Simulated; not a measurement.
## Sensitivity of the G0W0 gap of Ge3N4 (P6_3/m)

A base run on Ge3N4 (P6_3/m), then changed inputs.

Method: G0W0 on PBE, plane waves, PAW.

### 1. Starting point

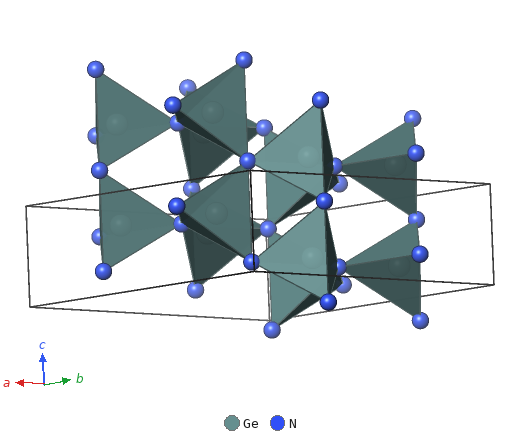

The starting structure, seen from a free direction (germanium teal, nitrogen blue). 1×1×2 cells are drawn. Some periodic images of atoms are drawn too.

As a file:

```cif
data_structure
_symmetry_space_group_name_H-M 'P6_3/m'
_symmetry_Int_Tables_number 176
_cell_length_a 8.0509
_cell_length_b 8.0509
_cell_length_c 3.0835
_cell_angle_alpha 90.000
_cell_angle_beta 90.000
_cell_angle_gamma 120.000
_cell_volume 173.09
loop_
_atom_site_label
_atom_site_type_symbol
_atom_site_symmetry_multiplicity
_atom_site_Wyckoff_symbol
_atom_site_fract_x
_atom_site_fract_y
_atom_site_fract_z
_atom_site_occupancy
Ge1 Ge 6 h 0.82915 0.23548 0.75000 1
N1 N 2 c 0.66667 0.33333 0.75000 1
N2 N 6 h 0.66963 0.97272 0.75000 1
```

The cell and positions are those that the Materials Project relaxed with its own functionals (PBE, PBE+U or r2SCAN), kept fixed. The default PAW set here is soft_2. Its files were made with PBE.

### 2. The base run: 3×3×4 mesh, 369 empty bands, screening to 96 eV

G0W0 replaces the xc potential by the self-energy, built once from these orbitals. Only a window of levels is corrected, while the sums run over the empty bands that the input names.

Contents of input.yaml:

```yaml
crystal:
  lattice:
    - [8.0509314886, 0.0, 0.0]
    - [-4.0254657443, 6.9723111933, 0.0]
    - [0.0, 0.0, 3.08352139]
  atoms:
    - { symbol: Ge, position: [0.8291483, 0.2354845, 0.75] }
    - { symbol: Ge, position: [0.5936638, 0.8291483, 0.25] }
    - { symbol: Ge, position: [0.2354845, 0.4063362, 0.25] }
    - { symbol: Ge, position: [0.7645155, 0.5936638, 0.75] }
    - { symbol: Ge, position: [0.4063362, 0.1708517, 0.75] }
    - { symbol: Ge, position: [0.1708517, 0.7645155, 0.25] }
    - { symbol: "N", position: [0.66666667, 0.33333333, 0.75] }
    - { symbol: "N", position: [0.33333333, 0.66666667, 0.25] }
    - { symbol: "N", position: [0.6696316, 0.97271698, 0.75] }
    - { symbol: "N", position: [0.69691462, 0.6696316, 0.25] }
    - { symbol: "N", position: [0.97271698, 0.30308538, 0.25] }
    - { symbol: "N", position: [0.02728302, 0.69691462, 0.75] }
    - { symbol: "N", position: [0.3303684, 0.02728302, 0.25] }
    - { symbol: "N", position: [0.30308538, 0.3303684, 0.75] }
kpoints:
  mp_grid: { grid: [3, 3, 4] }
hamiltonian:
  xc: pbe
scf:
  occupations: { method: fixed }
gw:
  n_empty_bands: 369
  ecut_chi: 96
  qp_bands: [v4, c4]
  qp_kpoints: band_edges
  screening: { model: contour_deformation }
```

Launch:

```bash
$ dft run input.yaml --threads 2 --pin off --max-ram 92160MiB --backend cuda --events-out ev --progress --plain --runs-dir out --devices 1 --max-vram 13GiB  # rebuilt from the run's record
```

Numbers of over 12 decimals in the logs are rounded to 6 here.

The program printed:

```text
GPUs: using 1 of 1 available (devices: 1).
Engine: dft, x86_64-unknown-linux-gnu
Pseudopotentials: kind: paw
Pseudopotential: Ge, paw, valence charge 14, recommended cutoff 420 eV (normal), Ge.paw
Pseudopotential: N, paw, valence charge 5, recommended cutoff 420 eV (normal), N.paw
Functional definition: PBE
  parameter kappa = 0.804
  parameter beta = 0.066725
  exchange = pbe_x(kappa = kappa, mu = beta*pi^2/3)
  correlation = pbe_c(beta = beta)
device memory: the entry about to start is reckoned to put 2.8 GiB on a device that reports 55.5 GiB free (of which the cap on the GPU budget leaves the run 13.0 GiB)
GPU FFT provider: cuFFT
GPU libraries: cuBLAS 13.8.2, cuFFT 12.4.0, cuSOLVER 12.3.4
Crystal: 14 atoms, lattice volume = 173.089 Å³
Basis set: ecut = 420 eV, 3377 PW (Γ)
Bands: 76, of which v1, the nominal top of the filled ones, is band 62 counted from 1 (61 counted from 0)
Symmetry: 12 space group operations
Space group: P63/m (ITA 176), of the structure as read, at distance tolerance 5.6e-5 Å
k-points: 9 of 36
Non-local potential: Ge, projectors of the file, l = 0: 2, l = 1: 2, l = 2: 3, l = 3: 1
Non-local potential: N, projectors of the file, l = 0: 2, l = 1: 2, l = 2: 1
PAW form: soft (Blöchl's): semilocal exchange-correlation on the pseudo side does not see the compensation charge
PAW one-centre angular grid: Ge, 590 points (default); XC on 64 Gauss nodes
PAW one-centre angular grid: N, 110 points (default); XC on 64 Gauss nodes
Initial density: superposition of atomic densities (neutral atoms: chi_scale 0, normalization atom), corrected by the library's trained network
Initial wavefunctions: pseudopotential atomic-orbital guess
GPU buffer pool allocated for 69984 grid points (all kernels)
GPU transforms: local potential and band sums: pruned to the plane-wave sphere, on 54×54×24
Functional: x = pbe(κ = 0.804, μ = 0.219515), c = pbe(β = 0.066725)
SCF iter   1: F=—  HF=-28841.838718 eV  |F-HF|=—  |Δ(HF+E_count)|=         —  Δρ=2.52e-3  dr2=1.18e-2  ethr=1.77e-3  ⟨swp⟩=5.0  Hψ=2261  notcnv=0  defer=99
preconditioner: auto → Resta (q_TF=auto, 2.581 Å⁻¹)  ε∞=3.1  [insulator: Δε(μ)=2.202 eV  Ē_g=21.468 eV  n_scr=56 (ndim 8)  ℏωp=31.4 eV  f_vac=0.076  ε∞_Penn≈3.1]
SCF iter   2: F=—  HF=-28841.831487 eV  |F-HF|=—  |Δ(HF+E_count)|=   7.23e-3  Δρ=1.13e-3  dr2=2.03e-3  ethr=9.54e-6  ⟨swp⟩=2.0  Hψ=1373  notcnv=0  defer=103
SCF iter   3: F=—  HF=-28841.831841 eV  |F-HF|=—  |Δ(HF+E_count)|=   3.54e-4  Δρ=4.36e-4  dr2=3.83e-4  ethr=1.63e-6  ⟨swp⟩=2.0  Hψ=1186  notcnv=0  defer=103
SCF iter   4: F=—  HF=-28841.831898 eV  |F-HF|=—  |Δ(HF+E_count)|=   5.68e-5  Δρ=1.46e-4  dr2=6.39e-5  ethr=3.09e-7  ⟨swp⟩=2.0  Hψ=1158  notcnv=0  defer=95
[...]
E_xc         = -931.954493
  E_vxc        = -997.471052  (∫ρ·V_xc dr)
  E_paw        = -13169.250480  (= ΣΔE_a)
  E_vpaw       = -2081.423246  (= ΣTr[D̂ρ^β])
  E_aug_tail   = 0.002219  (compensation charges beyond the density's cutoff)
  E_ewald      = -9820.188934
  E_smearing   = -0.000000  (= −TS)
  E_closure    = 0.000000  (closes the sum)
  Σ components = -28841.831923   (vs F -28841.831923, Δ=0.00e0)
--- Band table (eV; the first three rows and the last of 9) ---
  k-point 0: bands = [... 58 lower, 8.0253, 8.4371, 8.6549, 8.8814, 11.0421, 12.3862, 12.3862, 12.5878, ... 10 higher]
  k-point 1: bands = [... 58 lower, 7.7475, 7.9019, 7.9019, 8.7319, 13.1145, 13.5378, 13.5378, 14.9111, ... 10 higher]
  k-point 2: bands = [... 58 lower, 7.6779, 7.6779, 7.6779, 7.6779, 13.2576, 13.2576, 13.2576, 13.2576, ... 10 higher]
  k-point 8: bands = [... 58 lower, 7.8569, 7.8569, 7.9245, 7.9245, 12.9077, 12.9077, 13.9287, 13.9287, ... 10 higher]
--- G₀W₀: contour deformation, 6 samples at zero and on the imaginary axis and 1 off it, 36 q-points, 369 empty bands' worth ---
  eigenvalues of the whole cell's RPA ε∞ on this k-mesh (on a slab, of 1 + 4πα/V) = 4.8894, 4.8894, 5.5206; static W/v taken at q = 0 is 0.189690
  bands read: the sum over 431 bands ends inside a degenerate multiplet in 4 slots, whose members it reads at an even weight; the widest, k=2: bands 431 to 434 (counted from 1) at 1/4 each
  gw.qp_kpoints: band_edges: 8 of 9 stored k-points solved, in 1 pass; an edge of the gap read off the rows below is read off those points alone
    valence top: of the k-points left out ik 7 came nearest to being solved in a further pass, in band 62 (counted from 1, as in the quasiparticle table): it holds the edge there only if its correction is more favourable than any solved in that band by at least 0.673 eV; those differ by 0.187 eV
    conduction bottom: of the k-points left out ik 7 came nearest to being solved in a further pass, in band 63 (counted from 1, as in the quasiparticle table): it holds the edge there only if its correction is more favourable than any solved in that band by at least 2.014 eV; those differ by 0.468 eV
    ik  band        ε_KS         Σx   Σc(E_QP)       V_xc       Z   E_QP_lin       E_QP  E_QP is
     0    59      8.0253   -22.3769     3.3410   -18.5388  0.7756     7.5254     7.5282  root
     0    60      8.4371   -21.9492     3.7354   -17.7010  0.7672     7.9212     7.9244  root
     0    61      8.6549   -22.3035     3.6959   -18.1167  0.7679     8.1610     8.1639  root
     0    62      8.8814   -22.5094     3.7904   -18.2448  0.7670     8.4045     8.4072  root
     0    63     11.0421   -12.8493    -3.7889   -17.6456  0.8080    12.0576    12.0496  root
     0    64     12.3862   -11.1136    -4.2509   -16.3547  0.8095    13.3859    13.3763  root
     0    65     12.3862   -11.1136    -4.2509   -16.3547  0.8095    13.3859    13.3763  root
     0    66     12.5878    -9.5351    -4.3201   -14.6742  0.8177    13.4134    13.4068  root
[...]
8    63     12.9077   -10.9436    -4.2734   -16.1671  0.8132    13.8664    13.8578  root
     8    64     12.9077   -10.9436    -4.2734   -16.1671  0.8132    13.8664    13.8578  root
     8    65     13.9287   -10.8353    -4.3445   -16.2002  0.8068    14.9606    14.9492  root
     8    66     13.9287   -10.8353    -4.3445   -16.2002  0.8068    14.9606    14.9492  root
[key lines of the parts left out:]
SCF converged after 8 iterations
Free energy (F): -28841.831923 eV
Fermi energy:    8.881377 eV
```

It took 18 s on 1 × NVIDIA H100 80GB HBM3 (shared by 6 runs) with 2 threads of AMD EPYC 7R13 (Zen 3), shared host; peak memory 1.5 GiB; 26 s of CPU time.

Reading the cycles: dr2 is the Hartree energy of the density residual (eV), the measure of convergence; HF is the Harris–Foulkes estimate of the energy, which meets the free energy F at convergence.

Numbers from this step:

```yaml
bands_summed: 431
rpa_eps_infinity_on_this_mesh_eigenvalues: 4.889, 4.889, 5.521
plane_waves_in_the_screening_matrix: 377
q_points_in_the_mesh: 36
g0w0_gap_on_the_mesh: 3.642 eV
k_of_the_valence_top: 0, 0, 0
k_of_the_conduction_bottom: 0, 0, 0
starting_gap_on_the_mesh: 2.161 eV
z_at_the_valence_top: 0.7670
z_at_the_conduction_bottom: 0.8080
least_direct_g0w0_gap_on_the_computed_points: 3.642 eV
```

The gap on the mesh goes from 2.16 eV to 3.64 eV, a correction of +1.48 eV. Between the two edge states, bare exchange in place of the xc potential would open the gap by 9.06 eV, and correlation takes back 7.58 eV.

### 3. Variant: coarser q mesh

Changes to input.yaml since step 2:

```diff
@@ -27,4 +27,4 @@
 gw:
-  n_empty_bands: 369
-  ecut_chi: 96
+  n_empty_bands: 393
+  ecut_chi: 100
   qp_bands: [v4, c4]
@@ -32 +32,2 @@
   screening: { model: contour_deformation }
+  q_mesh: [1, 1, 2]
```

The program printed:

```text
GPUs: using 1 of 1 available (devices: 1).
[...]
GPU FFT provider: cuFFT
GPU libraries: cuBLAS 13.8.2, cuFFT 12.4.0, cuSOLVER 12.3.4
Crystal: 14 atoms, lattice volume = 173.089 Å³
Basis set: ecut = 420 eV, 3377 PW (Γ)
Bands: 76, of which v1, the nominal top of the filled ones, is band 62 counted from 1 (61 counted from 0)
Symmetry: 12 space group operations
[...]
k-points: 9 of 36
[...]
GPU buffer pool allocated for 69984 grid points (all kernels)
[...]
SCF iter   1: F=—  HF=-28841.838718 eV  |F-HF|=—  |Δ(HF+E_count)|=         —  Δρ=2.52e-3  dr2=1.18e-2  ethr=1.77e-3  ⟨swp⟩=5.0  Hψ=2261  notcnv=0  defer=99
[...]
SCF iter   8: F=-28841.831923 eV  HF=-28841.831923 eV  |F-HF|=7.08e-8  |Δ(HF+E_count)|=   6.06e-7  Δρ=3.17e-6  dr2=1.90e-8  ethr=8.06e-11  ⟨swp⟩=10.2  Hψ=2469  notcnv=0
SCF 1 converged in 8 iterations: F = -28841.831923 eV  dr2 = 1.90e-8
[...]
NSCF: frozen V_eff on 9 k-points
[...]
G₀W₀ screening: q 1/2
[... further progress lines ...]
[...]
SCF converged after 8 iterations
Free energy (F): -28841.831923 eV
[...]
Internal energy: -28841.831923 eV  (E = F + TS)
E sigma→0 (E₀):  -28841.831923 eV
Fermi energy:    8.881377 eV
[...]
--- Band table (eV; the first three rows and the last of 9) ---
  k-point 0: bands = [... 58 lower, 8.0253, 8.4371, 8.6549, 8.8814, 11.0421, 12.3862, 12.3862, 12.5878, ... 10 higher]
  k-point 1: bands = [... 58 lower, 7.7475, 7.9019, 7.9019, 8.7319, 13.1145, 13.5378, 13.5378, 14.9111, ... 10 higher]
  k-point 2: bands = [... 58 lower, 7.6779, 7.6779, 7.6779, 7.6779, 13.2576, 13.2576, 13.2576, 13.2576, ... 10 higher]
  k-point 8: bands = [... 58 lower, 7.8569, 7.8569, 7.9245, 7.9245, 12.9077, 12.9077, 13.9287, 13.9287, ... 10 higher]
[...]
0    59      8.0253   -22.7744     3.6767   -18.5388  0.7664     7.4620     7.4663  root
     0    60      8.4371   -22.2090     3.9507   -17.7010  0.7598     7.8755     7.8799  root
     0    61      8.6549   -22.9812     4.2419   -18.1167  0.7578     8.0265     8.0323  root
     0    62      8.8814   -23.1843     4.3318   -18.2448  0.7570     8.2681     8.2736  root
     0    63     11.0421   -12.0448    -4.5529   -17.6456  0.7912    12.1042    12.0901  root
     0    64     12.3862   -10.5070    -4.8338   -16.3547  0.7939    13.4144    13.4001  root
     0    65     12.3862   -10.5070    -4.8338   -16.3547  0.7939    13.4144    13.4001  root
     0    66     12.5878    -8.8753    -4.9184   -14.6742  0.8015    13.4789    13.4682  root
[...]
8    63     12.9077   -10.6342    -4.6351   -16.1671  0.8007    13.8158    13.8055  root
     8    64     12.9077   -10.6342    -4.6351   -16.1671  0.8007    13.8158    13.8055  root
     8    65     13.9287   -10.6346    -4.6096   -16.2002  0.7968    14.8970    14.8847  root
     8    66     13.9287   -10.6346    -4.6096   -16.2002  0.7968    14.8970    14.8847  root
```

It took 13 s on 1 × NVIDIA H100 80GB HBM3 (shared by 6 runs) with 2 threads; peak memory 1.5 GiB; 17 s of CPU time.

Against the base:

```
              setting  base    variant
          empty bands   369        393
screening cutoff (eV)    96        100
               q mesh     -  [1, 1, 2]
```

```
                                    quantity  variant   base
                    starting gap on the mesh    2.161  2.161
                        G0W0 gap on the mesh    3.816  3.642
least direct G0W0 gap on the computed points    3.816  3.642
                        Z at the valence top    0.757  0.767
                  Z at the conduction bottom    0.791  0.808
```

### 4. Variant: wider window of levels

Changes to input.yaml since step 3:

```diff
@@ -29,5 +29,4 @@
   ecut_chi: 100
-  qp_bands: [v4, c4]
-  qp_kpoints: band_edges
+  qp_bands: [v8, c6]
+  qp_kpoints: [[0, 0, 0]]
   screening: { model: contour_deformation }
-  q_mesh: [1, 1, 2]
```

The program printed:

```text
GPUs: using 1 of 1 available (devices: 1).
[...]
GPU FFT provider: cuFFT
GPU libraries: cuBLAS 13.8.2, cuFFT 12.4.0, cuSOLVER 12.3.4
Crystal: 14 atoms, lattice volume = 173.089 Å³
Basis set: ecut = 420 eV, 3377 PW (Γ)
Bands: 76, of which v1, the nominal top of the filled ones, is band 62 counted from 1 (61 counted from 0)
Symmetry: 12 space group operations
[...]
k-points: 9 of 36
[...]
GPU buffer pool allocated for 69984 grid points (all kernels)
[...]
SCF iter   1: F=—  HF=-28841.838718 eV  |F-HF|=—  |Δ(HF+E_count)|=         —  Δρ=2.52e-3  dr2=1.18e-2  ethr=1.77e-3  ⟨swp⟩=5.0  Hψ=2261  notcnv=0  defer=99
[...]
SCF iter   8: F=-28841.831923 eV  HF=-28841.831923 eV  |F-HF|=7.08e-8  |Δ(HF+E_count)|=   6.06e-7  Δρ=3.17e-6  dr2=1.90e-8  ethr=8.06e-11  ⟨swp⟩=10.2  Hψ=2469  notcnv=0
SCF 1 converged in 8 iterations: F = -28841.831923 eV  dr2 = 1.90e-8
[...]
G₀W₀ screening: q 1/9
[... further progress lines ...]
[...]
SCF converged after 8 iterations
Free energy (F): -28841.831923 eV
[...]
Internal energy: -28841.831923 eV  (E = F + TS)
E sigma→0 (E₀):  -28841.831923 eV
Fermi energy:    8.881377 eV
[...]
--- Band table (eV; the first three rows and the last of 9) ---
  k-point 0: bands = [... 58 lower, 8.0253, 8.4371, 8.6549, 8.8814, 11.0421, 12.3862, 12.3862, 12.5878, ... 10 higher]
  k-point 1: bands = [... 58 lower, 7.7475, 7.9019, 7.9019, 8.7319, 13.1145, 13.5378, 13.5378, 14.9111, ... 10 higher]
  k-point 2: bands = [... 58 lower, 7.6779, 7.6779, 7.6779, 7.6779, 13.2576, 13.2576, 13.2576, 13.2576, ... 10 higher]
  k-point 8: bands = [... 58 lower, 7.8569, 7.8569, 7.9245, 7.9245, 12.9077, 12.9077, 13.9287, 13.9287, ... 10 higher]
[...]
0    55      6.5150   -22.6526     3.3540   -18.6975  0.7759     5.9094     5.9139  root
     0    56      7.9660   -21.9540     3.4299   -17.9568  0.7734     7.3950     7.3987  root
     0    57      7.9660   -21.9540     3.4299   -17.9568  0.7734     7.3950     7.3987  root
     0    58      8.0253   -22.3769     3.3173   -18.5388  0.7753     7.5015     7.5045  root
     0    59      8.0253   -22.3769     3.3173   -18.5388  0.7753     7.5015     7.5045  root
     0    60      8.4371   -21.9492     3.7118   -17.7010  0.7669     7.8973     7.9007  root
     0    61      8.6549   -22.3035     3.6719   -18.1167  0.7675     8.1366     8.1399  root
     0    62      8.8814   -22.5094     3.7657   -18.2448  0.7667     8.3795     8.3825  root
     0    63     11.0421   -12.8493    -3.8100   -17.6456  0.8076    12.0361    12.0285  root
     0    64     12.3862   -11.1136    -4.2722   -16.3547  0.8092    13.3641    13.3551  root
     0    65     12.3862   -11.1136    -4.2722   -16.3547  0.8092    13.3641    13.3551  root
     0    66     12.5878    -9.5351    -4.3379   -14.6742  0.8176    13.3952    13.3889  root
     0    67     12.8393   -10.1619    -4.3126   -15.3486  0.8116    13.7212    13.7134  root
     0    68     12.8393   -10.1619    -4.3126   -15.3486  0.8116    13.7212    13.7134  root
```

Wall time 21 s (1 × NVIDIA H100 80GB HBM3 (shared by 6 runs) with 2 threads); peak memory 1.5 GiB; 30 s of CPU time.

Absolute levels on the run's own zero. QP, by row:

```
k index  band  KS (eV)  Sigma_x (eV)  Sigma_c (eV)  Vxc (eV)       Z  QP linearised (eV)  QP (eV)  source  doubts
      0    55    6.515        -22.65         3.354     -18.7  0.7759               5.909    5.914    root        
      0    56    7.966        -21.95          3.43    -17.96  0.7734               7.395    7.399    root        
      0    57    7.966        -21.95          3.43    -17.96  0.7734               7.395    7.399    root        
      0    58    8.025        -22.38         3.317    -18.54  0.7753               7.502    7.505    root        
      0    59    8.025        -22.38         3.317    -18.54  0.7753               7.502    7.505    root        
      0    60    8.437        -21.95         3.712     -17.7  0.7669               7.897    7.901    root        
      0    61    8.655         -22.3         3.672    -18.12  0.7675               8.137     8.14    root        
      0    62    8.881        -22.51         3.766    -18.24  0.7667                8.38    8.383    root        
      0    63    11.04        -12.85         -3.81    -17.65  0.8076               12.04    12.03    root        
      0    64    12.39        -11.11        -4.272    -16.35  0.8092               13.36    13.36    root        
      0    65    12.39        -11.11        -4.272    -16.35  0.8092               13.36    13.36    root        
      0    66    12.59        -9.535        -4.338    -14.67  0.8176                13.4    13.39    root        
      0    67    12.84        -10.16        -4.313    -15.35  0.8116               13.72    13.71    root        
      0    68    12.84        -10.16        -4.313    -15.35  0.8116               13.72    13.71    root
```

Against the base:

```
              setting        base      variant
          empty bands         369          393
screening cutoff (eV)          96          100
         levels asked    v4 to c4     v8 to c6
         points asked  band edges  [[0, 0, 0]]
```

### 5. Outcome

| Quantity | Value |
| --- | --- |
| base | 3.64 eV, 18 s |
| coarser q mesh | 3.82 eV, 13 s |
| wider window of levels | direct gap at the listed points 3.65 eV, 21 s |

**Reading.** Coarser q mesh: the gap moves by +0.17 eV; such settings are too crude to quote. The variant differs from the base in empty bands, screening cutoff and q mesh together, so the change can't be laid to one of them. Wider window of levels: only the listed points were computed; the least direct gap there is 3.65 eV, with empty bands, screening cutoff, levels asked and points asked changed against the base. All runs here use a coarse mesh and modest cutoffs; they test settings and are not final values. The 3×3×4 mesh is coarse for this cell (its supercell is 12 Å along the shortest edge). The RPA ε∞ on it, from the PBE start, is 4.89 and 5.52; such meshes misread the long-range screening, most where the gap is narrow. The many-body steps are scalar-relativistic: spin-orbit coupling is not in them.

[Paths, hosts, dates, memory and timing lines, banners, echoed tables and standing remarks are left out of the program output.]

[Logs are printed without paths, hosts, clocks, repeated set-up lines and the standing remarks that a program may print on its own settings, such as how far it seeks lower states.]

[Runs of the session that timed out or met a known fault of the program may be left out.]

[Cells called generated may have been cut or substituted from an entry of the Crystallography Open Database or the Materials Project.]

[Hosts, paths, dates, database ids (printed as entryN), source tags and the programs' standing remarks are cut or masked in the printed files.]
